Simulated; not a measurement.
# Geometry relaxation, with input and output: GdTiSi (part 1 of 3)

The run: geometry relaxation of GdTiSi (6 atoms in the cell). Method and program: DFT PBEsol, scalar-relativistic, plane waves, PAW, spin-polarised.

The structure derives from an entry of the Crystallography Open Database. Figures and captions count atoms from 1; the log counts them from 0 in places.

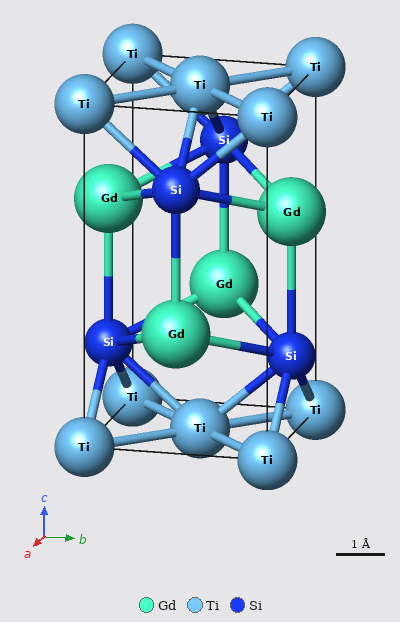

Figure 1. The starting structure (ball-and-stick view of the cell of the calculation, seen slightly off an axis). An atom can appear more than once, as a periodic image.

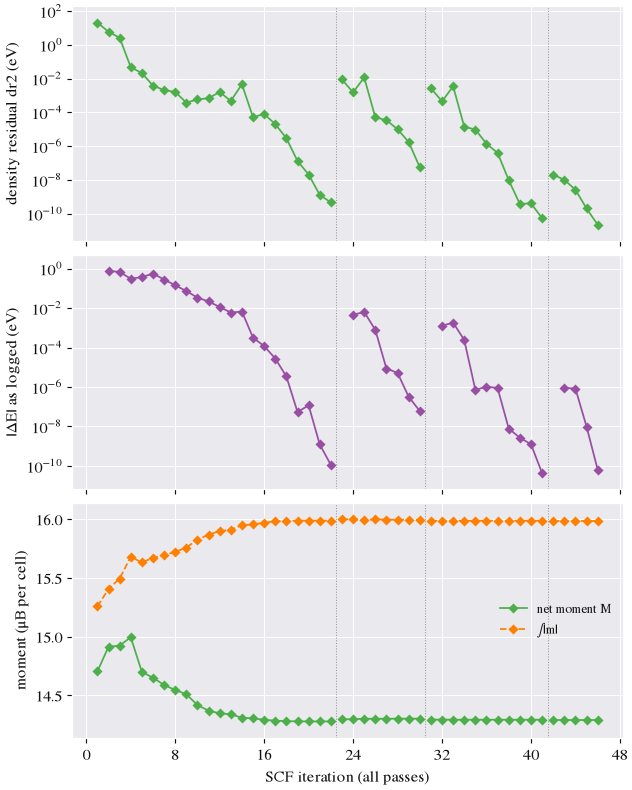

Figure 2. Convergence of the self-consistent field: density residual dr2, size of the energy change and magnetic moment against the SCF iteration. The dotted lines part the SCF passes of the relaxation: geometry steps, rejected trials and re-solves on a re-selected basis. The passes take 22, 8, 11 and 5 iterations. The net moment goes from 14.7 to 14.3 μB per cell.

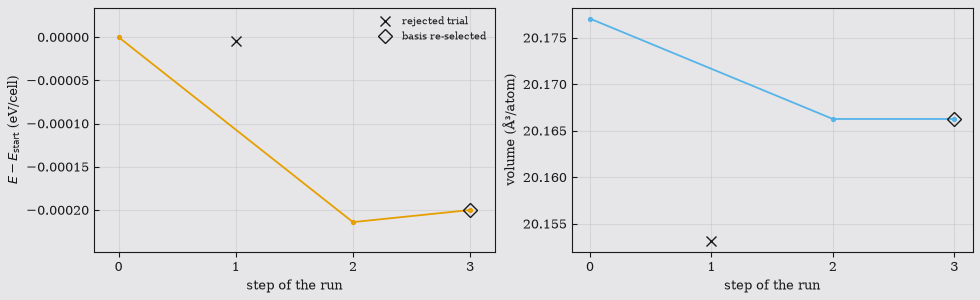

Figure 3. Progress of the relaxation, step by step (the first geometry is step 0 here and step 1 in the log). The largest moves relative to the cell, 0.005 Å, are those of Gd1 and Gd2. By element the largest moves are Gd 0.005 Å, Si 0.002 Å. Ti stays in place. Cell: a = b 4.004 → 4.005 Å (0.0 %), c 7.549 → 7.542 Å (−0.1 %). Volume −0.1 %. Among the contacts that change: Gd1–Si5 3.171 → 3.162 Å. The space group stays P4/nmm (No. 129). After 2 geometry steps the energy has fallen by 0.2 meV per cell of the calculation. The largest force component goes from 0.032 to 0.0013 eV/Å. The pressure goes from 0.01 to −0.01 GPa. The line search rejected the trial step at point 1 (counted from 0) and went back. A last SCF at the same geometry on a re-selected plane-wave basis shifts the energy by +0.0 meV per cell of the calculation. (Atoms are counted from 1 in the order of the input.)

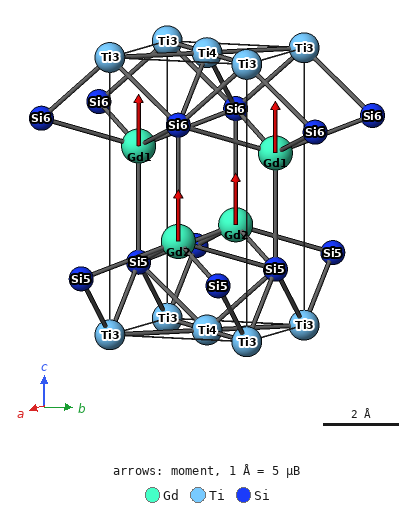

Figure 4. Magnetic moments of the sites as red arrows (ball-and-stick view of the cell of the calculation, seen slightly off an axis; bonded neighbours outside the cell are drawn too; atoms are numbered from 1 in the order of the input); small moments hardly show. The run is collinear, so the axis drawn is arbitrary. Site moments: Gd1, Gd2 (7.13 μB); Ti3, Ti4 (−0.31 μB). They are counted near the atoms and needn't add up to the moment of the cell.

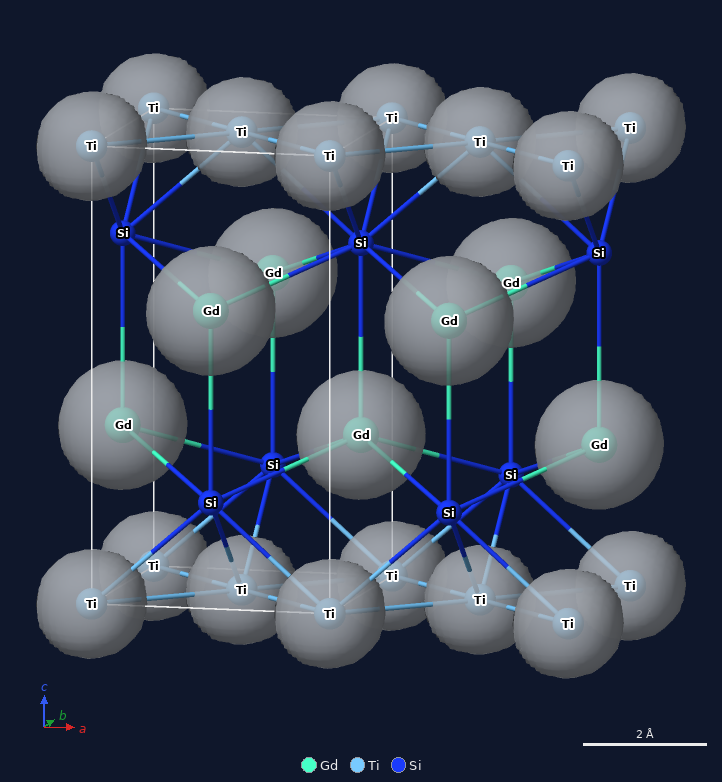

Figure 5. Isosurface of the valence charge density (pseudo) at 0.6 e/Å³ (grey), seen slightly off an axis. Sticks mark near contacts. The outline is the cell set on symmetry axes of the magnetic structure. At this value the density breaks into separate islands; it holds about 65 % of the electrons treated as valence (semicore included). It is pinched off along the Ti–Si (2.66 Å), Ti–Ti (2.83 Å), Gd–Si (2.97 Å) and Gd–Si (3.16 Å) contacts. On the grid the lowest density along these lines, outside the cores, is 0.29 e/Å³ (Ti–Si, 2.66 Å), 0.2 e/Å³ (Ti–Ti, 2.83 Å), 0.22 e/Å³ (Gd–Si, 2.97 Å) and 0.18 e/Å³ (Gd–Si, 3.16 Å). Core electrons are frozen (PAW), so the fields are smoothed inside the atomic spheres.

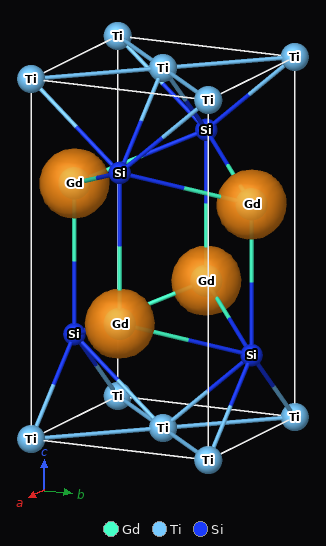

Figure 6. Isosurface of the magnetisation density (up minus down) at +1 e/Å³ (orange), seen slightly off an axis. Sticks mark near contacts. The outline is the cell set on symmetry axes of the magnetic structure. The cell of the calculation (6 atoms) carries 14.3 μB net.

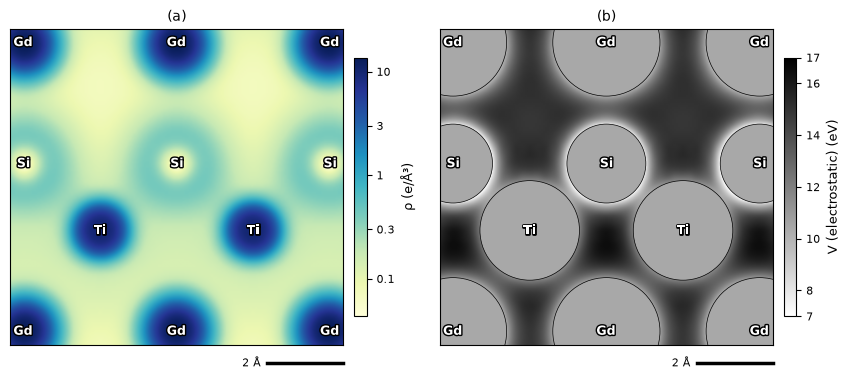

Figure 7. (a) valence charge density (pseudo); (b) electrostatic potential (local pseudopotential plus Hartree) felt by an electron on the (010) plane of the conventional cell of the magnetic structure. Grey discs, where drawn, cover atomic cores. Atoms in the plane: Gd, Ti and Si. Ti–Si (2.66 Å): ρ is about 0.29 e/Å³ halfway. Gd–Si (3.16 Å): ρ at the midpoint is about 0.18 e/Å³. Away from the nuclei the density in this plane falls to 0.07 e/Å³ at its lowest. Outside the cores the potential energy rises away from the atoms and is highest about 2.0 Å from the nearest atoms; outside the discs it spans about 9 eV, and its zero is arbitrary.

The input and output of the run follow.

Input
```yaml
crystal:
  lattice:
    - [4.0044957134, 0.0, 0.0]
    - [0.0, 4.0044957134, 0.0]
    - [0.0, 0.0, 7.54941448]
  atoms:
    - { symbol: Gd, position: [0.5, 0.0, 0.6514408718], spin: 7.85 }
    - { symbol: Gd, position: [0.0, 0.5, 0.3485591282], spin: 7.85 }
    - { symbol: Ti, position: [0.0, 0.0, 0.0], spin: -0.25 }
    - { symbol: Ti, position: [0.5, 0.5, 0.0], spin: -0.25 }
    - { symbol: Si, position: [0.5, 0.0, 0.2313788097] }
    - { symbol: Si, position: [0.0, 0.5, 0.7686211903] }
basis:
  ecutwfc: 420
kpoints:
  mp_grid: { grid: [8, 8, 4] }
hamiltonian:
  xc: pbesol
scf:
  occupations: { method: gaussian, width: 0.05 }
  lower_state_search: "off"
output:
  forces: true
  stress: true
  eigenvalues: true
  populations: true
  hubbard: { sites: [{ species: Gd, l: f }] }
  write_density: true
  write_potential: true
  elf: true
  volumetric_format: npy
magnetization:
  spin_polarized: true
relax:
  adjacent_minimum: "off"
  f_tol: 0.005
  max_steps: 80
  cell: { stress_tol: 0.05 }
```

Run as:
```bash
dft run input.yaml --threads 8 --pin off --max-ram 14336MiB --backend cpu --events-out ev --progress --plain --runs-dir out
```

Output
```
Gd: projections on atomic orbitals take those of the free atom [Kr 4d10] 4f7 5s2 5p6 5d1 6s2, of charge +0.00 (hamiltonian.pseudopotentials.projection_atoms); the dataset's partial waves leave at most 2.5e-4 of an orbital's norm unspanned inside its sphere
Engine: dft, aarch64-unknown-linux-gnu
Pseudopotentials: kind: paw
Pseudopotential: Gd, paw, valence charge 18, recommended cutoff 420 eV (normal), Gd.paw
Pseudopotential: Ti, paw, valence charge 12, recommended cutoff 420 eV (normal), Ti.paw
Pseudopotential: Si, paw, valence charge 4, recommended cutoff 420 eV (normal), Si.paw
Functional definition: PBEsol
  exchange = pbesol_x
  correlation = pbesol_c
Crystal: 6 atoms, lattice volume = 121.062 Å³
Basis set: ecut = 420 eV, 2385 PW (Γ), exchange–correlation on 54×54×108 points (8 copies of the dense FFT grid, shifted against one another)
Bands: 51, of which v1, the nominal top of the filled ones, is band 34 counted from 1 (33 counted from 0)
Symmetry: 16 space group operations
Space group: P4/nmm (ITA 129), of the structure as read, at distance tolerance 4.9e-5 Å
Magnetic group: BNS 129.411 (UNI 1071), of the structure as read, at distance tolerance 4.9e-5 Å
k-points: 45 of 256
Non-local potential: Gd, projectors of the file, l = 0: 3, l = 1: 2, l = 2: 2, l = 3: 3
Non-local potential: Ti, projectors of the file, l = 0: 3, l = 1: 2, l = 2: 3, l = 3: 1
Non-local potential: Si, projectors of the file, l = 0: 2, l = 1: 2, l = 2: 2
PAW form: soft (Blöchl's): semilocal exchange-correlation on the pseudo side does not see the compensation charge
PAW frozen core: Gd, regenerated for the run's functional, and the local potential with it (the file was generated under x = pbe(κ = 0.804, μ = 0.2195149727645171), c = pbe(β = 0.06672455060314922))
PAW frozen core: Ti, regenerated for the run's functional, and the local potential with it (the file was generated under x = pbe(κ = 0.804, μ = 0.2195149727645171), c = pbe(β = 0.06672455060314922))
PAW frozen core: Si, regenerated for the run's functional, and the local potential with it (the file was generated under x = pbe(κ = 0.804, μ = 0.2195149727645171), c = pbe(β = 0.06672455060314922))
PAW one-centre angular grid: Gd, 590 points (default); XC on 64 Gauss nodes
PAW one-centre angular grid: Ti, 590 points (default); XC on 64 Gauss nodes
PAW one-centre angular grid: Si, 110 points (default); XC on 64 Gauss nodes
Initial density: superposition of atomic densities (chi_scale 0.1, normalization cell)
Starting moments: Σ|m| = 16.2 μB on 4 of 6 sites
Initial wavefunctions: pseudopotential atomic-orbital guess
Functional: x = pbesol(κ = 0.804, μ = 0.12345679012345678), c = pbesol(β = 0.046)
SCF iter   1: F=—  HF=-24648.352154 eV  |F-HF|=—  |Δ(HF+E_count)|=         —  Δρ=2.01e-1 (↑1.44e-1 ↓2.01e-1)  dr2=2.09e1  dr2_m=3.23e1  M=14.704 μB ∫|m|=15.258 μB  β_m=0.30  ethr=3.10e-3  ⟨swp⟩=6.6  Hψ=19147  notcnv=0  defer=1
preconditioner: auto → Kerker (q_TF=auto, 2.478 Å⁻¹)  [metal: Δε(μ)=0.006 eV  Ē_g=8.830 eV  σ=0.050 eV  W_gap=0.06  n_scr=36 (ndim 8)  ℏωp=23.4 eV  f_vac=0.000  D(μ)=5.04/eV (n_scr^D=38)]
spin=Collinear: Kerker preconditioning applied to the charge; magnetization (m = ρ↑ − ρ↓) channel mixes plain (no charge-response kernel on spin).
SCF iter   2: F=—  HF=-24649.115980 eV  |F-HF|=—  |Δ(HF+E_count)|=   7.64e-1  Δρ=1.37e-1 (↑1.24e-1 ↓1.37e-1)  dr2=5.86e0  dr2_m=1.87e1  M=14.914 μB ∫|m|=15.406 μB  β_m=0.30  ethr=3.10e-3  ⟨swp⟩=3.0  Hψ=10005  notcnv=0  defer=397
SCF iter   3: F=—  HF=-24649.790345 eV  |F-HF|=—  |Δ(HF+E_count)|=   6.74e-1  Δρ=9.72e-2 (↑8.80e-2 ↓9.72e-2)  dr2=2.63e0  dr2_m=9.42e0  M=14.924 μB ∫|m|=15.495 μB  β_m=0.30  ethr=3.10e-3  ⟨swp⟩=2.6  Hψ=7041  notcnv=0  defer=397
SCF iter   4: F=—  HF=-24650.094999 eV  |F-HF|=—  |Δ(HF+E_count)|=   3.05e-1  Δρ=6.65e-2 (↑6.65e-2 ↓6.44e-2)  dr2=4.75e-2  dr2_m=4.74e0  M=14.995 μB ∫|m|=15.680 μB  β_m=1.00  ethr=3.10e-3  ⟨swp⟩=3.0  Hψ=7452  notcnv=0  defer=418
SCF iter   5: F=—  HF=-24649.723341 eV  |F-HF|=—  |Δ(HF+E_count)|=   3.72e-1  Δρ=6.40e-3 (↑6.40e-3 ↓4.61e-3)  dr2=2.10e-2  dr2_m=2.92e-2  M=14.700 μB ∫|m|=15.632 μB  β_m=0.30  ethr=6.99e-5  ⟨swp⟩=3.5  Hψ=10525  notcnv=0  defer=404
SCF iter   6: F=—  HF=-24650.283425 eV  |F-HF|=—  |Δ(HF+E_count)|=   5.60e-1  Δρ=3.99e-3 (↑3.99e-3 ↓3.68e-3)  dr2=3.87e-3  dr2_m=1.58e-2  M=14.650 μB ∫|m|=15.672 μB  β_m=0.30  ethr=3.09e-5  ⟨swp⟩=2.6  Hψ=8526  notcnv=0  defer=404
SCF iter   7: F=—  HF=-24650.562576 eV  |F-HF|=—  |Δ(HF+E_count)|=   2.79e-1  Δρ=3.37e-3 (↑3.37e-3 ↓2.65e-3)  dr2=2.07e-3  dr2_m=9.78e-3  M=14.589 μB ∫|m|=15.694 μB  β_m=0.30  ethr=5.69e-6  ⟨swp⟩=2.0  Hψ=8127  notcnv=0  defer=404
SCF iter   8: F=—  HF=-24650.704275 eV  |F-HF|=—  |Δ(HF+E_count)|=   1.42e-1  Δρ=2.71e-3 (↑2.43e-3 ↓2.71e-3)  dr2=1.64e-3  dr2_m=7.20e-3  M=14.545 μB ∫|m|=15.722 μB  β_m=0.30  ethr=3.05e-6  ⟨swp⟩=2.1  Hψ=7867  notcnv=0  defer=404
SCF iter   9: F=—  HF=-24650.777003 eV  |F-HF|=—  |Δ(HF+E_count)|=   7.27e-2  Δρ=2.38e-3 (↑2.04e-3 ↓2.38e-3)  dr2=3.78e-4  dr2_m=5.40e-3  M=14.510 μB ∫|m|=15.759 μB  β_m=1.00  ethr=2.41e-6  ⟨swp⟩=2.1  Hψ=7887  notcnv=0  defer=404
SCF iter  10: F=—  HF=-24650.810576 eV  |F-HF|=—  |Δ(HF+E_count)|=   3.36e-2  Δρ=1.20e-3 (↑1.05e-3 ↓1.20e-3)  dr2=5.79e-4  dr2_m=1.29e-3  M=14.417 μB ∫|m|=15.825 μB  β_m=1.00  ethr=5.56e-7  ⟨swp⟩=2.1  Hψ=8145  notcnv=0  defer=404
SCF iter  11: F=—  HF=-24650.832173 eV  |F-HF|=—  |Δ(HF+E_count)|=   2.16e-2  Δρ=8.02e-4 (↑5.93e-4 ↓8.02e-4)  dr2=6.97e-4  dr2_m=4.26e-4  M=14.370 μB ∫|m|=15.869 μB  β_m=1.00  ethr=5.56e-7  ⟨swp⟩=2.0  Hψ=8109  notcnv=0  defer=404
SCF iter  12: F=—  HF=-24650.843500 eV  |F-HF|=—  |Δ(HF+E_count)|=   1.13e-2  Δρ=6.61e-4 (↑6.61e-4 ↓3.03e-4)  dr2=1.60e-3  dr2_m=1.56e-4  M=14.347 μB ∫|m|=15.899 μB  β_m=0.30  ethr=5.56e-7  ⟨swp⟩=2.0  Hψ=7954  notcnv=0  defer=404
Mixer restart at iter 12: flushing history
spin-set hold released at iteration 12 (site moments contracting): the magnetisation degrees of freedom join the quasi-Newton model from the next iteration; the mixer history was flushed
SCF iter  13: F=—  HF=-24650.849436 eV  |F-HF|=—  |Δ(HF+E_count)|=   5.94e-3  Δρ=5.07e-4 (↑5.07e-4 ↓4.96e-4)  dr2=4.73e-4  dr2_m=1.94e-4  M=14.338 μB ∫|m|=15.911 μB  β_m=0.65  ethr=5.56e-7  ⟨swp⟩=2.0  Hψ=6649  notcnv=0  defer=404
SCF iter  14: F=—  HF=-24650.856086 eV  |F-HF|=—  |Δ(HF+E_count)|=   6.65e-3  Δρ=8.25e-4 (↑8.25e-4 ↓3.69e-4)  dr2=4.62e-3  dr2_m=1.06e-4  M=14.310 μB ∫|m|=15.949 μB  β_m=0.54  ethr=5.56e-7  ⟨swp⟩=2.1  Hψ=8080  notcnv=0  defer=404
SCF iter  15: F=—  HF=-24650.855770 eV  |F-HF|=—  |Δ(HF+E_count)|=   3.16e-4  Δρ=3.35e-4 (↑3.11e-4 ↓3.35e-4)  dr2=5.13e-5  dr2_m=1.07e-4  M=14.305 μB ∫|m|=15.956 μB  β_m=0.77  ethr=5.56e-7  ⟨swp⟩=2.0  Hψ=8010  notcnv=0  defer=404
SCF iter  16: F=—  HF=-24650.855887 eV  |F-HF|=—  |Δ(HF+E_count)|=   1.18e-4  Δρ=1.90e-4 (↑1.90e-4 ↓1.80e-4)  dr2=8.04e-5  dr2_m=2.60e-5  M=14.292 μB ∫|m|=15.970 μB  β_m=0.80  ethr=7.54e-8  ⟨swp⟩=2.1  Hψ=7462  notcnv=0  defer=399
SCF iter  17: F=—  HF=-24650.855915 eV  |F-HF|=—  |Δ(HF+E_count)|=   2.78e-5  Δρ=1.01e-4 (↑1.01e-4 ↓6.58e-5)  dr2=2.02e-5  dr2_m=4.43e-6  M=14.285 μB ∫|m|=15.982 μB  β_m=0.72  ethr=7.54e-8  ⟨swp⟩=2.0  Hψ=7216  notcnv=0  defer=399
SCF iter  18: F=—  HF=-24650.855912 eV  |F-HF|=—  |Δ(HF+E_count)|=   3.41e-6  Δρ=2.93e-5 (↑2.93e-5 ↓2.19e-5)  dr2=2.95e-6  dr2_m=2.49e-7  M=14.280 μB ∫|m|=15.987 μB  β_m=0.78  ethr=2.97e-8  ⟨swp⟩=2.0  Hψ=7086  notcnv=0  defer=399
SCF iter  19: F=—  HF=-24650.855912 eV  |F-HF|=—  |Δ(HF+E_count)|=   5.45e-8  Δρ=8.63e-6 (↑4.06e-6 ↓8.63e-6)  dr2=1.33e-7  dr2_m=3.37e-8  M=14.279 μB ∫|m|=15.988 μB  β_m=0.89  ethr=4.34e-9  ⟨swp⟩=2.0  Hψ=7016  notcnv=0  defer=399
iter 20 did not close the SCF: its close was put off until two iterations running show no level that it waits for move by more than its bar (scf_convergence_deferred on its scf_iter line)
SCF iter  20: F=-24650.855912 eV  HF=-24650.855912 eV  |F-HF|=2.10e-8  |Δ(HF+E_count)|=   1.17e-7  Δρ=2.24e-6 (↑9.41e-7 ↓2.24e-6)  dr2=2.09e-8  dr2_m=1.01e-9  M=14.278 μB ∫|m|=15.989 μB  β_m=0.93  ethr=1.47e-10  ⟨swp⟩=18.1  Hψ=34604  notcnv=0
iter 21 did not close the SCF: its close was put off until two iterations running show no level that it waits for move by more than its bar (scf_convergence_deferred on its scf_iter line)
SCF iter  21: F=-24650.855912 eV  HF=-24650.855912 eV  |F-HF|=8.26e-10  |Δ(HF+E_count)|=   1.23e-9  Δρ=4.33e-7 (↑2.19e-7 ↓4.33e-7)  dr2=1.31e-9  dr2_m=2.47e-11  M=14.278 μB ∫|m|=15.989 μB  β_m=0.96  ethr=3.07e-11  ⟨swp⟩=6.0  Hψ=25030  notcnv=0
SCF iter  22: F=-24650.855912 eV  HF=-24650.855912 eV  |F-HF|=3.93e-10  |Δ(HF+E_count)|=  1.13e-10  Δρ=2.41e-7 (↑1.11e-7 ↓2.41e-7)  dr2=4.64e-10  dr2_m=6.66e-12  M=14.278 μB ∫|m|=15.989 μB  ethr=1.92e-12  ⟨swp⟩=5.2  Hψ=21630  notcnv=0
SCF 1 converged in 22 iterations: F = -24650.855912 eV  dr2 = 4.64e-10
  greatest PAW one-centre occupation: 0.999 electrons in one spin orbital (limit 2), on the Ti atom at site 3 (counted from 0), in its partial waves of l = 0
relax step   1: F+E_penalty+E_count = -24650.85591194 eV  Δ(F+E_penalty+E_count) = +0.000e0 eV  max|allowed force component| = 3.167e-2 eV/Å  Δτ_max = 0.0000 Å  P = +0.010 GPa  Ω = 121.062 Å³  (22 SCF iters, dr2 threshold 1.00e-7 eV, accepted)
Crystal: 6 atoms, lattice volume = 120.919 Å³
Initial density: handed on by an earlier stage of this run
Starting moments: Σ|m| = 16.2 μB on 4 of 6 sites; this step starts from the density that it was given
Initial wavefunctions: those handed on with the density
iter 1 solved again at ethr=1.28e-5 eV; its pass at ethr=3.10e-3 eV (dr2=8.68e-3 eV) is discarded
```

Run time: the PBEsol cell relaxation behind this (6 atoms in its input) took 29 s (wall time) on 8 threads of Arm Neoverse V2, with a peak memory of 0.9 GiB. The host was shared with other jobs. The program was a development build.
